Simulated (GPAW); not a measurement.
```yaml
crystal:
  lattice:
    - [3.96286, 0.00000, 0.00000]
    - [0.00000, 3.96286, 0.00000]
    - [0.00000, 0.00000, 3.96286]
  atoms:
    - { symbol: Bi, position: [0.00000, 0.00000, 0.00000] }
    - { symbol: Bi, position: [0.50000, 0.50000, 0.50000] }
```

Space group Im-3m; a structure from a database of computed crystals, not necessarily the ambient phase; computed pressure about 2 GPa in this cell.

Computed with GPAW Kohn-Sham DFT of a periodic cell, RPBE, GPAW PAW data sets (gpaw-data 1.2.1) in GPAW.

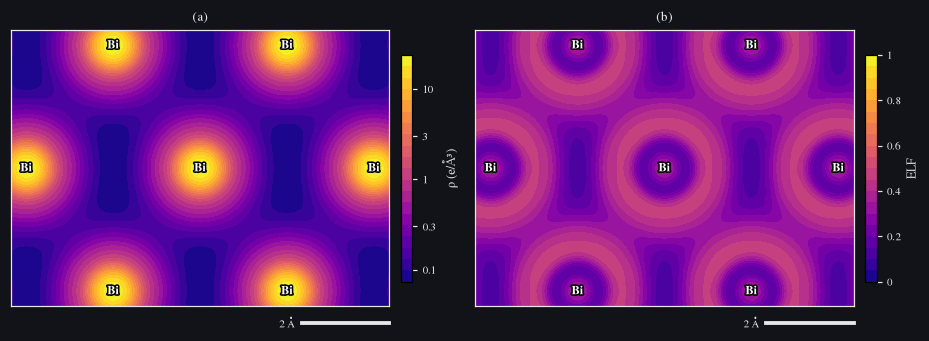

Bi. (a) valence charge density (pseudo); (b) electron localisation function on the (011̄) plane of the conventional cell.

The density is the valence pseudo-density of a PAW calculation; it isn't the true density close to the nuclei.

**Read the bonding off the picture.**

Atoms in the plane: Bi.
Bi–Bi (3.43 Å): ρ is about 0.16 e/Å³ halfway; the ELF is about 0.30 at the midpoint.
Between the atoms the lowest density in this plane is 0.07 e/Å³.

The GPAW run behind this needed 17 s of wall time on one thread of Intel Xeon Platinum 8259CL (Skylake/Cascade Lake). The host was shared with other jobs, which can slow a run.
